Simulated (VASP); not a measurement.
# A VASP study of Sb2Se3 (Antimonselite) (PBEsol + D3(BJ)): structure first, properties next, part 2 of 6

Aim: relax Sb2Se3 (Antimonselite) with PBEsol + D3(BJ), compute its properties on that cell and hold them against experiment. The start is a cell from a database of measured crystal structures.

VASP 6.6.1, plane waves and PAW; the level of theory is named at each step.

So far. Step 2 (First try): The fault in the input: mixing far too strong (IMIX = 1, AMIX = 1.5 and BMIX = 0.0001). Lower AMIX to 0.4 or under and return to the default mixer.

### 3. Relaxing cell and atoms (PBEsol + D3(BJ)) (continued)

Level of this step: PBEsol with D3(BJ); plane waves and PAW (Sb, Se) (VASP).

From OUTCAR (step 3):

```text
ion  position               nearest neighbor table
   1  0.031  0.250  0.328-  17 2.66  13 2.66  13 2.66  10 3.22  10 3.22  14 3.26
   2  0.969  0.750  0.672-  18 2.66  14 2.66  14 2.66   9 3.22   9 3.22  13 3.26
   3  0.469  0.750  0.828-  19 2.66  15 2.66  15 2.66  12 3.22  12 3.22  16 3.26
   4  0.531  0.250  0.172-  20 2.66  16 2.66  16 2.66  11 3.22  11 3.22  15 3.26
   5  0.148  0.750  0.040-  10 2.58  17 2.78  17 2.78   9 2.98   9 2.98
   6  0.852  0.250  0.960-   9 2.58  18 2.78  18 2.78  10 2.98  10 2.98
   7  0.352  0.250  0.540-  12 2.58  19 2.78  19 2.78  11 2.98  11 2.98
   8  0.648  0.750  0.460-  11 2.58  20 2.78  20 2.78  12 2.98  12 2.98
   9  0.053  0.250  0.873-   6 2.58   5 2.98   5 2.98   2 3.22   2 3.22
  10  0.947  0.750  0.127-   5 2.58   6 2.98   6 2.98   1 3.22   1 3.22
  11  0.447  0.750  0.373-   8 2.58   7 2.98   7 2.98   4 3.22   4 3.22
  12  0.553  0.250  0.627-   7 2.58   8 2.98   8 2.98   3 3.22   3 3.22
  13  0.130  0.750  0.443-   1 2.66   1 2.66   2 3.26
  14  0.870  0.250  0.557-   2 2.66   2 2.66   1 3.26
  15  0.370  0.250  0.943-   3 2.66   3 2.66   4 3.26
  16  0.630  0.750  0.057-   4 2.66   4 2.66   3 3.26
  17  0.213  0.250  0.194-   1 2.66   5 2.78   5 2.78
  18  0.787  0.750  0.806-   2 2.66   6 2.78   6 2.78
  19  0.287  0.750  0.694-   3 2.66   7 2.78   7 2.78
  20  0.713  0.250  0.306-   4 2.66   8 2.78   8 2.78

  LATTYP: Found a simple orthorhombic cell.
 ALAT       =     3.9620000000
 B/A-ratio  =     2.9328621908
 C/A-ratio  =     2.9707218576

 Subroutine GETGRP returns: Found  8 space group operations
 (whereof  2 operations were pure point group operations)

The static configuration has the point symmetry S_2 .
 The point group associated with its full space group is D_2h.

 Found     16 irreducible k-points:

   k-points           NKPTS =     16   k-points in BZ     NKDIM =     16   number of bands    NBANDS=     76

   dimension x,y,z NGX =    80 NGY =   28 NGZ =   80
   dimension x,y,z NGXF=   160 NGYF=   56 NGZF=  160

   ENCUT  =  400.0 eV  29.40 Ry    5.42 a.u.  19.19  6.46 18.95*2*pi/ulx,y,z

   NELECT =     112.0000    total number of electrons

 k-points in reciprocal lattice and weights: Automatic mesh
   0.00000000  0.00000000  0.00000000       0.042
   0.50000000  0.00000000  0.00000000       0.042
   0.00000000  0.16666667  0.00000000       0.083
   0.50000000  0.16666667  0.00000000       0.083
   0.00000000  0.33333333  0.00000000       0.083
   0.50000000  0.33333333  0.00000000       0.083
   0.00000000  0.50000000  0.00000000       0.042
   0.50000000  0.50000000  0.00000000       0.042
   0.00000000  0.00000000  0.50000000       0.042
[...]
0.00000000  0.50000000  0.50000000       0.042
   0.50000000  0.50000000  0.50000000       0.042

 Edisp (eV)   -7.92493

 average (electrostatic) potential at core
       1 -87.1474       2 -87.1474       3 -87.1474       4 -87.1474       5 -87.1432
       6 -87.1432       7 -87.1432       8 -87.1432       9 -52.2878      10 -52.2878
      11 -52.2878      12 -52.2878      13 -52.2201      14 -52.2201      15 -52.2201
      16 -52.2201      17 -52.2952      18 -52.2952      19 -52.2952      20 -52.2952

 E-fermi :   5.8868

 k-point     1 :       0.0000    0.0000    0.0000
  band No.  band energies     occupation
    ...
     52       5.0431      2.00000
     53       5.1219      2.00000
     54       5.4685      2.00000
     55       5.6200      2.00000
     56       5.6482      2.00000
     57       6.4463      0.00000
     58       6.8770      0.00000
     59       6.9772      0.00000
     60       7.2201      0.00000
     61       7.2947      0.00000
    ...

 k-point     2 :       0.5000    0.0000    0.0000
  band No.  band energies     occupation
    ...
     52       5.0146      2.00000
     53       5.4423      2.00000
     54       5.4423      2.00000
     55       5.6354      2.00000
     56       5.6354      2.00000
     57       6.7099      0.00000
     58       6.7099      0.00000
     59       6.8937      0.00000
     60       6.8937      0.00000
     61       7.4846      0.00000
    ...

 k-point     3 :       0.0000    0.1667    0.0000
  band No.  band energies     occupation
    ...
     52       5.0160      2.00000
     53       5.0728      2.00000
     54       5.3073      2.00000
     55       5.4725      2.00000
     56       5.5474      2.00000
     57       6.5130      0.00000
     58       6.5766      0.00000
     59       7.2465      0.00000
     60       7.2857      0.00000
     61       7.6455      0.00000
    ...

 Edisp (eV)   -7.92536

  Total      -0.05037    -0.02674    -0.03712     0.00000     0.00000     0.00000
  in kB      -0.16396    -0.08704    -0.12083     0.00000     0.00000     0.00000
  external pressure =       -0.12 kB  Pullay stress =        0.00 kB

  energy-cutoff  :      400.00
  volume of cell :      492.15
      direct lattice vectors                 reciprocal lattice vectors
    11.286572886  0.000000000  0.000000000     0.088600854  0.000000000  0.000000000
     0.000000000  3.934548967 -0.000000000     0.000000000  0.254158738 -0.000000000
     0.000000000  0.000000000 11.082594547     0.000000000  0.000000000  0.090231579

 POSITION                                       TOTAL-FORCE (eV/Angst)
 -----------------------------------------------------------------------------------
      0.12233      0.98364      3.64128        -0.000564      0.000000      0.006769
     11.16425      2.95091      7.44131         0.000564     -0.000000     -0.006769
      5.52096      2.95091      9.18258         0.000564      0.000000      0.006769
      5.76561      0.98364      1.90001        -0.000564     -0.000000     -0.006769
      1.78351      2.95091      0.43977        -0.007513      0.000000      0.002259
      9.50306      0.98364     10.64282         0.007513     -0.000000     -0.002259
      3.85977      0.98364      5.98107         0.007513      0.000000      0.002259
      7.42680      2.95091      5.10153        -0.007513     -0.000000     -0.002259
      0.64973      0.98364      9.60338        -0.005517      0.000000      0.000406
     10.63684      2.95091      1.47921         0.005517     -0.000000     -0.000406
      4.99355      2.95091      4.06208         0.005517      0.000000      0.000406
      6.29302      0.98364      7.02051        -0.005517     -0.000000     -0.000406
      1.46720      2.95091      4.93436         0.003820     -0.000000     -0.002939
      9.81937      0.98364      6.14823        -0.003820      0.000000      0.002939
      4.17609      0.98364     10.47566        -0.003820     -0.000000     -0.002939
      7.11048      2.95091      0.60693         0.003820      0.000000      0.002939
      2.48445      0.98364      2.24680        -0.002350      0.000000      0.000052
      8.80212      2.95091      8.83580         0.002350     -0.000000     -0.000052
      3.15884      2.95091      7.78810         0.002350      0.000000      0.000052
      8.12774      0.98364      3.29450        -0.002350     -0.000000     -0.000052
 -----------------------------------------------------------------------------------
    total drift:                               -0.000000     -0.000000     -0.000000

  FREE ENERGIE OF THE ION-ELECTRON SYSTEM (eV)
  ---------------------------------------------------
  free  energy   TOTEN  =       -95.4970515446 eV

  energy  without entropy=      -95.4970515446  energy(sigma->0) =      -95.49705154

 reached required accuracy - stopping structural energy minimisation

 total charge
# of ion       s       p       d       tot
------------------------------------------
    1        1.305   0.929   0.067   2.301
    2        1.305   0.929   0.067   2.301
    3        1.305   0.929   0.067   2.301
    4        1.305   0.929   0.067   2.301
    5        1.294   0.945   0.065   2.304
    6        1.294   0.945   0.065   2.304
    7        1.294   0.945   0.065   2.304
    8        1.294   0.945   0.065   2.304
    9        1.487   2.283   0.035   3.805
   10        1.487   2.283   0.035   3.805
   11        1.487   2.283   0.035   3.805
   12        1.487   2.283   0.035   3.805
   13        1.489   2.288   0.034   3.811
   14        1.489   2.288   0.034   3.811
   15        1.489   2.288   0.034   3.811
   16        1.489   2.288   0.034   3.811
   17        1.491   2.275   0.035   3.801
   18        1.491   2.275   0.035   3.801
   19        1.491   2.275   0.035   3.801
   20        1.491   2.275   0.035   3.801
--------------------------------------------------
tot         28.264  34.881   0.943  64.088

[... 3 further parts left out ...]
```

The gap is read on the k-mesh alone, so it is an upper bound where the band edges lie off the mesh. The PAW data sets were made with PBE, which is usual practice but a small mismatch for other functionals. After so large a change of volume the plane waves of the start cell no longer fit, so the final stress carries a basis-set error. The run keeps the 8 symmetry operations of its start, so it cannot find a distortion of lower symmetry.

The steps of the relaxation (22 of 27):

| step | energy less that of the first step (eV) | largest force (eV/Å) | pressure (GPa) | volume (Å³) |
| --- | --- | --- | --- | --- |
| 1 | 0.0000 | 0.3996 | -1.58 | 541.87 |
| 2 | -0.2272 | 0.5191 | 0.17 | 521.17 |
| 3 | -0.2578 | 0.5872 | 1.26 | 510.40 |
| 5 | -0.4857 | 0.2966 | 0.06 | 499.63 |
| 6 | -0.4879 | 0.2817 | 0.14 | 500.57 |
| 7 | -0.5296 | 0.1937 | -0.08 | 501.07 |
| 8 | -0.5632 | 0.1890 | -0.50 | 502.13 |
| 10 | -0.5874 | 0.1732 | 0.30 | 496.12 |
| 11 | -0.6015 | 0.1396 | 0.00 | 497.04 |
| 12 | -0.6027 | 0.1390 | -0.12 | 497.41 |
| 13 | -0.6114 | 0.1058 | -0.07 | 496.47 |
| 15 | -0.6288 | 0.0721 | -0.04 | 494.17 |
| 16 | -0.6335 | 0.0607 | -0.19 | 494.13 |
| 17 | -0.6333 | 0.0950 | 0.40 | 490.14 |
| 18 | -0.6359 | 0.0613 | 0.10 | 492.17 |
| 20 | -0.6382 | 0.0607 | -0.02 | 492.60 |
| 21 | -0.6401 | 0.0321 | -0.02 | 492.43 |
| 22 | -0.6402 | 0.0394 | -0.02 | 492.39 |
| 23 | -0.6411 | 0.0274 | 0.03 | 491.99 |
| 25 | -0.6411 | 0.0310 | -0.16 | 492.95 |
| 26 | -0.6416 | 0.0147 | -0.03 | 492.18 |
| 27 | -0.6418 | 0.0078 | -0.01 | 492.15 |

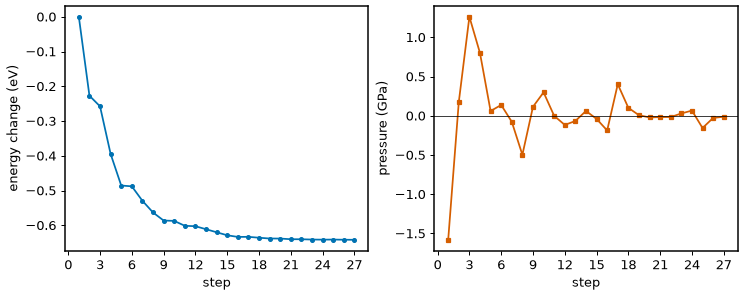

Energy and pressure along the relaxation.

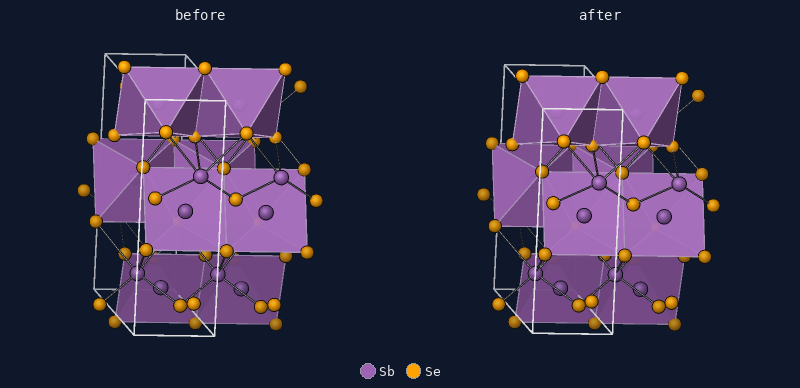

Before and after, at one scale. Bonds to atoms that aren't drawn are left out.

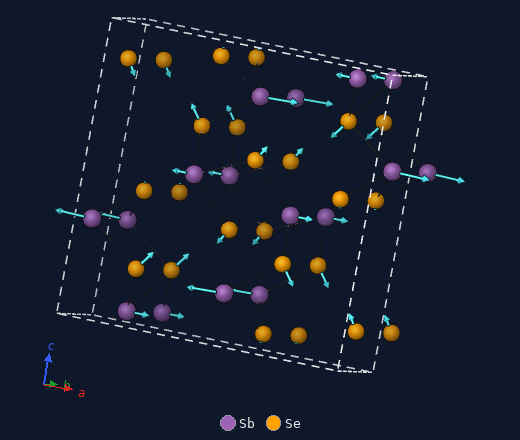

Displacements in the relaxation, exaggerated, measured against the changing cell; the longest in the cell stands for 0.22 Å. Bonds to atoms that aren't drawn are left out. 1×2×1 cells are drawn.

| conventional cell, symmetrised | before | after | change |
| --- | --- | --- | --- |
| a (Å) | 11.770 | 11.287 | -4.1 % |
| b (Å) | 3.962 | 3.935 | -0.7 % |
| c (Å) | 11.620 | 11.083 | -4.6 % |
| volume (Å³/atom) | 27.09 | 24.61 | -9.2 % |

The atoms that moved most (Å, as changes of fractional coordinates times the final cell):

| atom | dx | dy | dz | length |
| --- | --- | --- | --- | --- |
| Sb4 | -0.222 | 0.000 | -0.006 | 0.222 |
| Sb2 | 0.222 | 0.000 | -0.006 | 0.222 |
| Sb3 | 0.222 | 0.000 | 0.006 | 0.222 |
| Sb1 | -0.222 | 0.000 | 0.006 | 0.222 |
| Se20 | 0.078 | 0.000 | -0.102 | 0.129 |
| Se18 | -0.078 | 0.000 | -0.102 | 0.129 |
| Se17 | 0.078 | 0.000 | 0.102 | 0.129 |
| Se19 | -0.078 | 0.000 | 0.102 | 0.129 |

Final coordinates:

```xyz
20
Lattice="11.2866 0.0000 0.0000 0.0000 3.9345 0.0000 0.0000 0.0000 11.0826" Properties=species:S:1:pos:R:3 pbc="T T T"
Sb    0.1223    0.9836    3.6413
Sb   11.1642    2.9509    7.4413
Sb    5.5210    2.9509    9.1826
Sb    5.7656    0.9836    1.9000
Sb    1.7835    2.9509    0.4398
Sb    9.5031    0.9836   10.6428
Sb    3.8598    0.9836    5.9811
Sb    7.4268    2.9509    5.1015
Se    0.6497    0.9836    9.6034
Se   10.6368    2.9509    1.4792
Se    4.9936    2.9509    4.0621
Se    6.2930    0.9836    7.0205
Se    1.4672    2.9509    4.9344
Se    9.8194    0.9836    6.1482
Se    4.1761    0.9836   10.4757
Se    7.1105    2.9509    0.6069
Se    2.4845    0.9836    2.2468
Se    8.8021    2.9509    8.8358
Se    3.1588    2.9509    7.7881
Se    8.1277    0.9836    3.2945
```

Numbers from this step:

| Item | Value |
| --- | --- |
| electrons | 112 |
| bands | 76 |
| irreducible k-points | 16 |
| symmetry operations | 8 |
| free energy (TOTEN) | -95.4971 eV |
| Fermi energy | 5.887 eV |
| pressure | -0.01239 GPa |
| metallic | no |
| valence top at k | 0, 0, 0 |
| conduction bottom at k | 0, 0, 0 |
| least direct gap at k | 0, 0, 0 |
| SCF cycles over all ionic steps | 192 |
| gap on the k-mesh | 0.7981 eV |
| least direct gap on the k-mesh | 0.7981 eV |

It ends with a largest force of 0.008 eV/Å and a pressure of -0.01 GPa. The volume lies -9.2 % from that of the database's start, which holds the thermal and zero-point expansion of its experiment.

Wall times in the study that this comes from, which may hold more runs than are used here (VASP, Sb2Se3, 20 atoms, cutoff 400 eV), all on 8 MPI ranks of AMD EPYC 7R43 (Zen 3), shared host:

| run | level | k-mesh | runs | wall time |
| --- | --- | --- | --- | --- |
| cell relaxation | PBEsol+D3(BJ) | 2×6×2 | 2 | 59 s to 14 min each |
| SCF | PBEsol+D3(BJ) | 2×6×2 | 1 | 64 s |
| SCF and bands | PBEsol+D3(BJ) | 2×6×2 | 1 | 7.1 min |
| SCF and DOS | PBEsol+D3(BJ) | 3×8×3 | 1 | 2.1 min |
| SCF and optical response | PBEsol+D3(BJ) | 3×8×3 | 1 | 5 min |
| SCF and bands | TB-mBJ | 2×6×2 | 1 | 9.5 min |

[end of part 2 of 6]

[Lines on the potential files, build, host, timing and source positions are cut from VASP's logs without a mark.]

[Logs are printed without paths, hosts, clocks, repeated set-up lines and the standing remarks that a program may print on its own settings, such as how far it seeks lower states.]

[Hosts, paths, dates, database ids (printed as entryN), source tags and the programs' standing remarks are cut or masked in the printed files.]

[A measured line is paired with the nearest computed mode of its activity, which favours agreement.]

[In band tables of VASP the shares of atoms and orbitals are scaled to a sum of 1 inside the atoms' spheres.]
